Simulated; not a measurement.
**CH₂AlCl₂F: trial inputs and their diagnosis**

3 inputs were typed for CH₂AlCl₂F. Each is run as it stands; the log then has to tell whether the result can be used.

Program: an electronic-structure code, Gaussian basis. Level of theory: the settings change from run to run. These are calculated values, not measurements.

**1. The molecule**

The structure was relaxed beforehand with PBE0-D4 in a triple-zeta def2 set.

7 atoms, charge 0, spin multiplicity 1.

Atoms are counted from 1 here; the program's logs count them from 0.

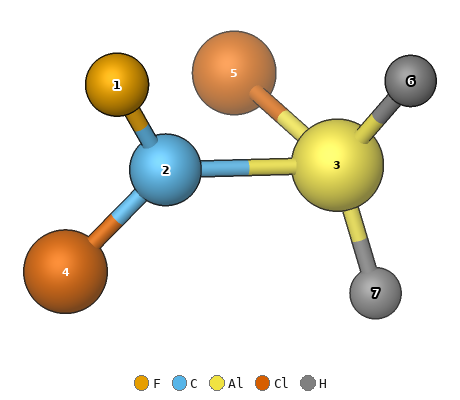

The geometry (fluorine amber, carbon blue, aluminium yellow, chlorine orange, hydrogen grey); atoms are numbered from 1 in the order of the file.

**2. Input 1**

Contents of in.yaml:

```yaml
crystal:
  periodic: [false, false, false]
  atoms:
    - {symbol: F, position_ang: [-1.832468, -1.009553, 0.566013]}
    - {symbol: C, position_ang: [-0.875168, -0.348903, -0.199387]}
    - {symbol: Al, position_ang: [1.201253, 0.444310, 0.550859]}
    - {symbol: Cl, position_ang: [-1.120793, -1.385429, -1.540992]}
    - {symbol: Cl, position_ang: [-0.249059, 2.037438, -0.843202]}
    - {symbol: H, position_ang: [0.803457, 0.667790, 1.980175]}
    - {symbol: H, position_ang: [2.115847, 0.173901, -0.656713]}
basis:
  gaussian: {orbitals: def2-mTZVPP, fitting: {mean_field: cc-pVTZ-jkfit}}
magnetization: {spin_polarized: true, initial_magnetization: 0}
hamiltonian: {xc: {name: TPSS}}
```

On the command line:

```
dft run in.yaml --threads 2 --pin off --events-out ev --progress --plain --max-ram 4352MiB
```

The log of the run:

```text
Error: YAML parse error: error: line 14 column 19: hamiltonian.xc: no functional is named "TPSS"; the names, which are not case-sensitive, are SVWN5, SPW92, PBE, PBE0, PBEsol, revPBE, revPBE0, RPBE, rPW86-PBE, HSE06, wPBEh, LC-wPBE, HISS, HF, BLYP, B3LYP, B3LYP5, BHLYP, CAM-B3LYP, r2SCAN, r2SCANh, r2SCAN0, r2SCAN50, B97, wB97, wB97X, wB97X-V, B97M-V, wB97M-V, B2PLYP, B2GP-PLYP, PBE0-DH, PBE-QIDH
  --> <input>:14:19
   |
12 |   gaussian: {orbitals: def2-mTZVPP, fitting: {mean_field: cc-pVTZ-jkfit}}
13 | magnetization: {spin_polarized: true, initial_magnetization: 0}
14 | hamiltonian: {xc: {name: TPSS}}
   |                   ^ hamiltonian.xc: no functional is named "TPSS"; the names, which are not case-sensitive, are SVWN5, SPW92, PBE, PBE0, PBEsol, revPBE, revPBE0, RPBE, rPW86-PBE, HSE06, wPBEh, LC-wPBE, HISS, HF, BLYP, B3LYP, B3LYP5, BHLYP, CAM-B3LYP, r2SCAN, r2SCANh, r2SCAN0, r2SCAN50, B97, wB97, wB97X, wB97X-V, B97M-V, wB97M-V, B2PLYP, B2GP-PLYP, PBE0-DH, PBE-QIDH
```

It took 0.05 s on 2 threads of Arm Neoverse V1, shared host.

**Diagnosis.** Refused before any calculation. The method's name isn't one that the program takes here. Its coordinates are also moved off the relaxed structure. Fix: name a functional that the program knows.

**3. Input 2**

Contents of in.yaml:

```yaml
crystal:
  periodic: [false, false, false]
  atoms:
    - {symbol: F, position_ang: [-1.866685, -0.613411, 0.522361]}
    - {symbol: C, position_ang: [-0.768667, -0.663580, -0.143685]}
    - {symbol: Al, position_ang: [0.931425, 0.395397, 0.391456]}
    - {symbol: Cl, position_ang: [-0.992075, -1.467989, -1.608114]}
    - {symbol: Cl, position_ang: [-0.323690, 1.816543, -0.731149]}
    - {symbol: H, position_ang: [0.921204, 0.628416, 1.955774]}
    - {symbol: H, position_ang: [2.159890, -0.163373, -0.432343]}
basis:
  gaussian: {orbitals: aug-cc-pVDZ}
magnetization: {spin_polarized: true, initial_magnetization: 1}
hamiltonian: {xc: {name: B2GP-PLYP}}
output: {forces: true}
```

Same command.

The log of the run:

```text
Error: a molecule whose nuclei and cores have a total charge of 64 cannot have a net charge of 0 together with 1 unpaired electrons
```

It took 0.05 s on 2 threads of Arm Neoverse V1, shared host.

What is wrong: Refused before any calculation. The number of unpaired electrons doesn't fit the electron count. Cure: make charge and initial_magnetization agree: an even electron count takes an even number of unpaired electrons.

**4. Input 3**

Contents of in.yaml:

```yaml
crystal:
  periodic: [false, false, false]
  atoms:
    - {symbol: F, position_ang: [-1.866685, -0.613411, 0.522361]}
    - {symbol: C, position_ang: [-0.768667, -0.663580, -0.143685]}
    - {symbol: Al, position_ang: [0.931425, 0.395397, 0.391456]}
    - {symbol: Cl, position_ang: [-0.992075, -1.467989, -1.608114]}
    - {symbol: Cl, position_ang: [-0.323690, 1.816543, -0.731149]}
    - {symbol: H, position_ang: [0.921204, 0.628416, 1.955774]}
    - {symbol: H, position_ang: [2.159890, -0.163373, -0.432343]}
basis:
  gaussian: {orbitals: def2-TZVPD}
magnetization: {spin_polarized: true, initial_magnetization: 8}
hamiltonian: {xc: {name: CAM-B3LYP}, dispersion: d4}
output: {forces: true}
```

The command is unchanged.

The log of the run, shortened:

```text
Functional definition: CAM-B3LYP
  name "CAM-B3LYP"
  cite "Yanai, Tew & Handy, Chem. Phys. Lett. 393, 51 (2004) doi:10.1016/j.cplett.2004.06.011"
  cite "Iikura, Tsuneda, Yanai & Hirao, J. Chem. Phys. 115, 3540 (2001) doi:10.1063/1.1383587"
  cite "Becke, Phys. Rev. A 38, 3098 (1988) doi:10.1103/PhysRevA.38.3098"
  cite "Lee, Yang & Parr, Phys. Rev. B 37, 785 (1988) doi:10.1103/PhysRevB.37.785"
  cite "Vosko, Wilk & Nusair, Can. J. Phys. 58, 1200 (1980) doi:10.1139/p80-159"
[...]
  # Exact exchange under (alpha + beta erf(omega r))/r, Becke's under what is left of 1/r.
[...]
1338 factors; their error is unknown
407 factors; integrals over basis functions are off by at most 3.1e-5 eV
[...]
mean field -35406.00909878 eV, -1301.1468353254 hartree, gradient 8.8e-6 eV, S^2 20.019102; 6 other end points of the search recorded, 0 dependent functions left out
[...]
reference -35406.00923095 eV, -1301.1468401823 hartree; 36, 28 occupied and 194, 202 virtual orbitals, 1338 factors
Total energy: -35406.18280627 eV, -1301.1532189576 hartree
Atom 0 at    -1.866685    -0.613411     0.522361 Å, force    -1.813916     0.235946     1.706523 eV/Å
Atom 1 at    -0.768667    -0.663580    -0.143685 Å, force     2.012454     3.063972     5.325505 eV/Å
Atom 2 at     0.931425     0.395397     0.391456 Å, force     0.925601     0.574570     0.780384 eV/Å
Atom 3 at    -0.992075    -1.467989    -1.608114 Å, force    -0.919891    -4.029423    -7.518731 eV/Å
Atom 4 at    -0.323690     1.816543    -0.731149 Å, force    -1.030129     1.063978    -1.164874 eV/Å
Atom 5 at     0.921204     0.628416     1.955774 Å, force    -1.301212     0.784765     4.256170 eV/Å
Atom 6 at     2.159890    -0.163373    -0.432343 Å, force     2.127092    -1.693809    -3.384978 eV/Å
Dipole moment:    -0.392905     0.013403    -0.214992 e Å
```

It took 74 s on 2 threads of Arm Neoverse V1, shared host; peak memory 1.4 GiB.

**Diagnosis.** It ended without an error, which proves nothing about the input. The spin is set far too high for this molecule. It asks for 8 unpaired electrons; the ground state has 0. Its energy belongs to an excited spin state, not the ground state. To mend it, set initial_magnetization back to that of the ground state.

**5. How the tries ended**

```
input                  level      ended                                                            cause    time
    1       TPSS/def2-mTZVPP    refused          the method's name isn't one that the program takes here  0.05 s
    2  B2GP-PLYP/aug-cc-pVDZ    refused  the number of unpaired electrons doesn't fit the electron count  0.05 s
    3   CAM-B3LYP/def2-TZVPD  converged                   the spin is set far too high for this molecule    74 s
```

2 refused, 1 converged. A refusal costs next to no computing time. The dangerous case is the input that converges on a wrong geometry, charge, spin, basis or grid: often only a look at the input shows it.
